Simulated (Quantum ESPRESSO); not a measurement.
## Collinear magnetic orders of LiVS2 with Quantum ESPRESSO

A self-consistent run ends on one state, which hangs on the start. Several orders of LiVS2 are started in Quantum ESPRESSO and their energies compared.

Main program and level: Quantum ESPRESSO 7.5; PBEsol; plane waves with GBRV 1.5 PBEsol potentials, no spin-orbit coupling.

## 1. The starting structure

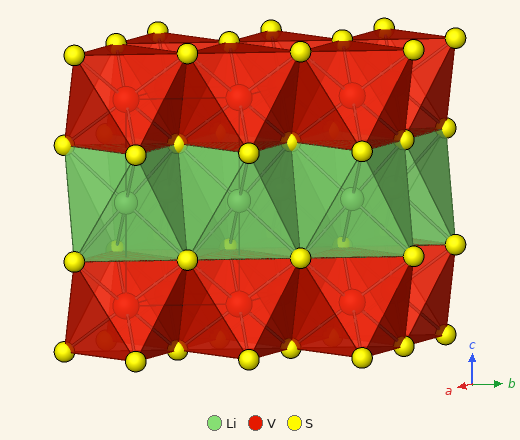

The cell as given, slightly off an axis (lithium green, vanadium red, sulfur yellow). 1×2×1 cells are drawn. Some periodic images of atoms are drawn too.

Coordinates:

```
Li V S
1.0
     3.38030    0.00000    0.00000
    -1.69015    2.92743    0.00000
     0.00000    0.00000    6.13810
Li V S
1 1 2
Cartesian
  0.0000 0.0000 3.0690
  0.0000 0.0000 0.0000
  0.0000 1.9516 1.4425
  1.6902 0.9758 4.6956
```

The cell comes from the Crystallography Open Database.

## 2. Run 1, typed as ferro +

The signs are those of the starting moments on the seeded atoms, the atoms that are given a moment.

ASE passes magmoms on as starting_magnetization. pw.x reads values of 1 or more as Bohr magnetons; where all are smaller, it reads them as fractions of the valence charge.

Input file pw.py:

```python
from ase import Atoms
from ase.calculators.espresso import Espresso, EspressoProfile

atoms = Atoms(['Li', 'V', 'S', 'S'],
    cell=[[3.3803, 0.0, 0.0],
         [-1.69015, 2.92742567, 0.0],
         [0.0, 0.0, 6.1381]],
    scaled_positions=[[0.0, 0.0, 0.5],
         [0.0, 0.0, 0.0],
         [0.33333333, 0.66666667, 0.235],
         [0.66666667, 0.33333333, 0.765]],
    pbc=True,
    magmoms=[0.0, 2.0, 0.0, 0.0])
input_data = {
    'control': {'calculation': 'scf', 'prefix': 'pwscf', 'outdir': './tmp', 'disk_io': 'nowf'},
    'system': {'ecutwfc': 40.0, 'ecutrho': 280.0, 'nbnd': 23, 'occupations': 'smearing', 'smearing': 'fd', 'degauss': 0.00367493, 'nspin': 2},
    'electrons': {'conv_thr': 8e-09, 'electron_maxstep': 150, 'mixing_beta': 0.3},
}
atoms.calc = Espresso(
    profile=EspressoProfile(command='mpirun -n 2 pw.x -nk 2', pseudo_dir='pseudo'),
    pseudopotentials={'Li': 'li_pbesol_v1.4.uspp.F.UPF', 'V': 'v_pbesol_v1.4.uspp.F.UPF', 'S': 's_pbesol_v1.4.uspp.F.UPF'},
    input_data=input_data,
    kpts=(8, 8, 4),
    koffset=(0, 0, 0))
atoms.get_potential_energy()
energy = atoms.calc.results['free_energy']
print(f'free energy: {energy:.6f} eV')
print('site moments (muB):', atoms.get_magnetic_moments().round(3))
```

Input file espresso.pwi:

```
&CONTROL
   calculation      = 'scf'
   outdir           = './tmp'
   prefix           = 'pwscf'
   disk_io          = 'nowf'
   pseudo_dir       = 'pseudo'
/
&SYSTEM
   nbnd             = 23
   ecutwfc          = 40.0
   ecutrho          = 280.0
   occupations      = 'smearing'
   degauss          = 0.00367493
   smearing         = 'fd'
   nspin            = 2
   starting_magnetization(1) = 0.0
   starting_magnetization(2) = 2.0
   starting_magnetization(3) = 0.0
   ntyp             = 3
   nat              = 4
   ibrav            = 0
/
&ELECTRONS
   electron_maxstep = 150
   conv_thr         = 8e-09
   mixing_beta      = 0.3
/
&IONS
/
&CELL
/
&FCP
/
&RISM
/
ATOMIC_SPECIES
Li  6.94 li_pbesol_v1.4.uspp.F.UPF
V  50.9415 v_pbesol_v1.4.uspp.F.UPF
S  32.06 s_pbesol_v1.4.uspp.F.UPF

K_POINTS automatic
8 8 4  0 0 0

CELL_PARAMETERS angstrom
3.38030000000000 0.00000000000000 0.00000000000000
-1.69015000000000 2.92742567000000 0.00000000000000
0.00000000000000 0.00000000000000 6.13810000000000

ATOMIC_POSITIONS angstrom
Li  0.0000000000 0.0000000000 3.0690500000  
V  0.0000000000 0.0000000000 0.0000000000  
S  -0.0000000169 1.9516171231 1.4424535000  
S  1.6901500169 0.9758085469 4.6956465000
```

Command:

```
$ OMP_NUM_THREADS=1 python3 pw.py > pw.log
```

The program printed:

```text
free energy: -2825.979527 eV
site moments (muB): [ 0.005  1.293 -0.005 -0.005]

--- espresso.pwo ---
Program PWSCF v.7.5 starts

Warning: card &CELL ignored
Warning: card &FCP ignored
Warning: card &RISM ignored

     Message from routine setup:
     using ibrav=0 with symmetry is DISCOURAGED, use correct ibrav instead

     K-points division:     npool     =       2
     Subspace diagonalization in iterative solution of the eigenvalue problem:

     G-vector sticks info
     --------------------
     sticks:   dense  smooth     PW     G-vecs:    dense   smooth      PW
     Sum         793     451    139                32353    14009    2359

     Using Slab Decomposition

     bravais-lattice index     =            0
     lattice parameter (alat)  =       6.3878  a.u.
     unit-cell volume          =     409.8941 (a.u.)^3
     number of atoms/cell      =            4
     number of atomic types    =            3
     number of electrons       =        28.00
     number of Kohn-Sham states=           23
     kinetic-energy cutoff     =      40.0000  Ry
     charge density cutoff     =     280.0000  Ry
     scf convergence threshold =      8.0E-09
     mixing beta               =       0.3000
     number of iterations used =            8  plain     mixing
     Exchange-correlation= SLA  PW   PSX  PSC
                           (   1   4  10   8   0   0   0)

     celldm(1)=   6.387841  celldm(2)=   0.000000  celldm(3)=   0.000000
     celldm(4)=   0.000000  celldm(5)=   0.000000  celldm(6)=   0.000000

     crystal axes: (cart. coord. in units of alat)
               a(1) = (   1.000000   0.000000   0.000000 )
               a(2) = (  -0.500000   0.866025   0.000000 )
               a(3) = (   0.000000   0.000000   1.815845 )

     reciprocal axes: (cart. coord. in units 2 pi/alat)
               b(1) = (  1.000000  0.577350 -0.000000 )
               b(2) = (  0.000000  1.154701  0.000000 )
               b(3) = (  0.000000 -0.000000  0.550708 )

     PseudoPot. # 1 for Li read from file:
     li_pbesol_v1.4.uspp.F.UPF
     Pseudo is Ultrasoft, Zval =  3.0
     Generated by new atomic code, or converted to UPF format
     Using radial grid of  751 points,  5 beta functions with:
                l(1) =   0
                l(2) =   0
                l(3) =   0
                l(4) =   1
                l(5) =   1
     Q(r) pseudized with 10 coefficients,  rinner =    1.150   1.150   1.150

     PseudoPot. # 2 for V  read from file:
     v_pbesol_v1.4.uspp.F.UPF
     Pseudo is Ultrasoft + core correction, Zval = 13.0
     Generated by new atomic code, or converted to UPF format
     Using radial grid of  853 points,  6 beta functions with:
                l(1) =   0
                l(2) =   0
                l(3) =   1
                l(4) =   1
                l(5) =   2
                l(6) =   2
     Q(r) pseudized with  8 coefficients,  rinner =    1.100   1.100   1.100
                                                       1.100   1.100

     PseudoPot. # 3 for S  read from file:
     s_pbesol_v1.4.uspp.F.UPF
     Pseudo is Ultrasoft + core correction, Zval =  6.0
     Generated by new atomic code, or converted to UPF format
     Using radial grid of  907 points,  6 beta functions with:
                l(1) =   0
                l(2) =   0
                l(3) =   1
                l(4) =   1
                l(5) =   2
                l(6) =   2
     Q(r) pseudized with  8 coefficients,  rinner =    1.300   1.300   1.300
                                                       1.300   1.300

     atomic species   valence    mass     pseudopotential
     Li                3.00     6.94000     Li( 1.00)
     V                13.00    50.94150     V ( 1.00)
     S                 6.00    32.06000     S ( 1.00)

     Starting magnetic structure
     atomic species   magnetization
     Li              0.000
     V               0.154
     S               0.000

     12 Sym. Ops., with inversion, found

   Cartesian axes

     site n.     atom                  positions (alat units)
         1        Li     tau(   1) = (   0.0000000   0.0000000   0.9079224  )
         2        V      tau(   2) = (   0.0000000   0.0000000   0.0000000  )
         3        S      tau(   3) = (  -0.0000000   0.5773503   0.4267235  )
         4        S      tau(   4) = (   0.5000000   0.2886751   1.3891212  )

     number of k points=    35  Fermi-Dirac smearing, width (Ry)=  0.0037
                       cart. coord. in units 2pi/alat
        k(    1) = (   0.0000000   0.0000000   0.0000000), wk =   0.0039062
        k(    2) = (   0.0000000   0.0000000   0.1376770), wk =   0.0078125
        k(    3) = (   0.0000000   0.0000000  -0.2753539), wk =   0.0039062
        k(    4) = (   0.0000000   0.1443376   0.0000000), wk =   0.0234375
        k(    5) = (   0.0000000   0.1443376   0.1376770), wk =   0.0234375
        [... 30 further k-points ...]

     Dense  grid:    32353 G-vectors     FFT dimensions: (  36,  36,  64)

     Smooth grid:    14009 G-vectors     FFT dimensions: (  25,  25,  48)

     Check: negative core charge=   -0.000001
     Generating pointlists ...
     new r_m :   0.3100 (alat units)  1.9804 (a.u.) for type    1
     new r_m :   0.2961 (alat units)  1.8917 (a.u.) for type    2
     new r_m :   0.2961 (alat units)  1.8917 (a.u.) for type    3

     Initial potential from superposition of free atoms

     starting charge      27.5480, renormalised to      28.0000

     negative rho (up, down):  5.615E-04 4.100E-04
     Starting wfcs are   23 randomized atomic wfcs

     Self-consistent Calculation

     iteration #  1     ecut=    40.00 Ry     beta= 0.30
     Davidson diagonalization with overlap
     ethr =  1.00E-02,  avg # of iterations =  5.6

     negative rho (up, down):  6.091E-04 6.070E-04

     total energy              =    -207.17223473 Ry
     estimated scf accuracy    <       1.68183660 Ry

     total magnetization       =     0.87 Bohr mag/cell
     absolute magnetization    =     0.93 Bohr mag/cell

     iteration #  2     ecut=    40.00 Ry     beta= 0.30
     Davidson diagonalization with overlap
     ethr =  6.01E-03,  avg # of iterations =  2.2

     negative rho (up, down):  4.476E-04 5.810E-04

     total energy              =    -207.14272988 Ry
     estimated scf accuracy    <       4.37347644 Ry

     total magnetization       =     1.68 Bohr mag/cell
     absolute magnetization    =     1.97 Bohr mag/cell

     iteration #  3     ecut=    40.00 Ry     beta= 0.30
     Davidson diagonalization with overlap
     ethr =  6.01E-03,  avg # of iterations =  1.2

     negative rho (up, down):  4.095E-04 6.495E-04

     total energy              =    -207.70500693 Ry
     estimated scf accuracy    <       0.19181949 Ry

     total magnetization       =     1.18 Bohr mag/cell
     absolute magnetization    =     1.26 Bohr mag/cell

     [... further iterations left out ...]

     iteration # 15     ecut=    40.00 Ry     beta= 0.30
     Davidson diagonalization with overlap
     ethr =  3.85E-09,  avg # of iterations =  1.0

     negative rho (up, down):  1.441E-04 9.567E-04

     total energy              =    -207.70566920 Ry
     estimated scf accuracy    <       0.00000064 Ry

     total magnetization       =     1.54 Bohr mag/cell
     absolute magnetization    =     1.63 Bohr mag/cell

     iteration # 16     ecut=    40.00 Ry     beta= 0.30
     Davidson diagonalization with overlap
     ethr =  2.28E-09,  avg # of iterations =  2.9

     negative rho (up, down):  1.462E-04 9.549E-04

     total energy              =    -207.70568153 Ry
     estimated scf accuracy    <       0.00000013 Ry

     total magnetization       =     1.57 Bohr mag/cell
     absolute magnetization    =     1.66 Bohr mag/cell

     iteration # 17     ecut=    40.00 Ry     beta= 0.30
     Davidson diagonalization with overlap
     ethr =  4.72E-10,  avg # of iterations =  2.3

     negative rho (up, down):  1.464E-04 9.547E-04

     total energy              =    -207.70568237 Ry
     estimated scf accuracy    <       0.00000003 Ry

     total magnetization       =     1.56 Bohr mag/cell
     absolute magnetization    =     1.65 Bohr mag/cell

     iteration # 18     ecut=    40.00 Ry     beta= 0.30
     Davidson diagonalization with overlap
     ethr =  1.03E-10,  avg # of iterations =  2.1

     negative rho (up, down):  1.466E-04 9.545E-04

     Magnetic moment per site  (integrated on atomic sphere of radius R)
     atom   1 (R=0.310)  charge=  2.3784  magn=  0.0050
     atom   2 (R=0.296)  charge= 10.7987  magn=  1.2926
     atom   3 (R=0.296)  charge=  4.2084  magn= -0.0052
     atom   4 (R=0.296)  charge=  4.2084  magn= -0.0052

     End of self-consistent calculation

     [... lines left out ...]
     the Fermi energy is     9.0282 ev

!    total energy              =    -207.70568239 Ry
     estimated scf accuracy    <          1.9E-09 Ry
     smearing contrib. (-TS)   =      -0.00261353 Ry
     internal energy E=F+TS    =    -207.70306886 Ry

     The total energy is F=E-TS. E is the sum of the following terms:
     one-electron contribution =    -105.63147598 Ry
     hartree contribution      =      61.63513631 Ry
     xc contribution           =     -39.62058097 Ry
     ewald contribution        =    -124.08614822 Ry

     total magnetization       =     1.56 Bohr mag/cell
     absolute magnetization    =     1.65 Bohr mag/cell

     convergence has been achieved in  18 iterations

=------------------------------------------------------------------------------=
   JOB DONE.
=------------------------------------------------------------------------------=
```

It took 33 s on 2 MPI ranks of Arm Neoverse V2, shared host; peak memory 0.38 GiB; 65 s of CPU time.

Spin moment in the atom's sphere by atom:

```
atom  spin moment in the atom's sphere (μB)
 Li1                                   0.01
  V2                                   1.29
  S3                                  -0.01
  S4                                  -0.01
```

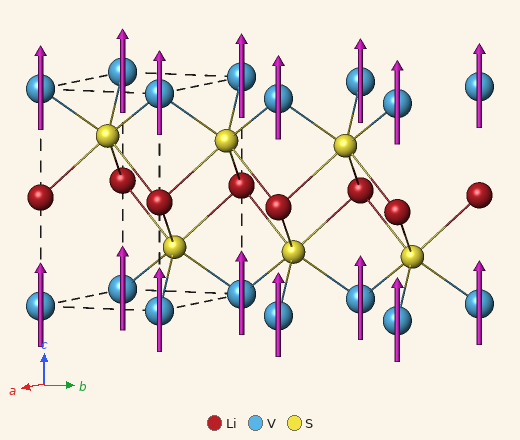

Spin moment in the atom's sphere as arrows, the longest 1.29 μB. Up and down stand for the sign. Arrows give size and sign along the axis of quantisation, drawn up and down the page. Bonds to atoms that aren't drawn are left out. 1×3×1 cells are drawn. Some periodic images of atoms are drawn too.

This step gave:

| Item | Value |
| --- | --- |
| smearing term TS | 0.03556 eV |
| magnetization | 1.562 μB |
| absolute magnetization | 1.65 μB |
| final state | ferromagnetic |

(Continued in part 2 of 3.)

[Logs and program files are shortened in this print: banners, set-up blocks, solver, clock and traceback lines can be left out without a mark of their own.]

[Logs are printed without paths, hosts, clocks, repeated set-up lines and the standing remarks that a program may print on its own settings, such as how far it seeks lower states.]

[Hosts, paths, dates, database ids (printed as entryN), source tags and the programs' standing remarks are cut or masked in the printed files.]

[Where a cell is said to come from a database of computed structures, the database is the Materials Project.]
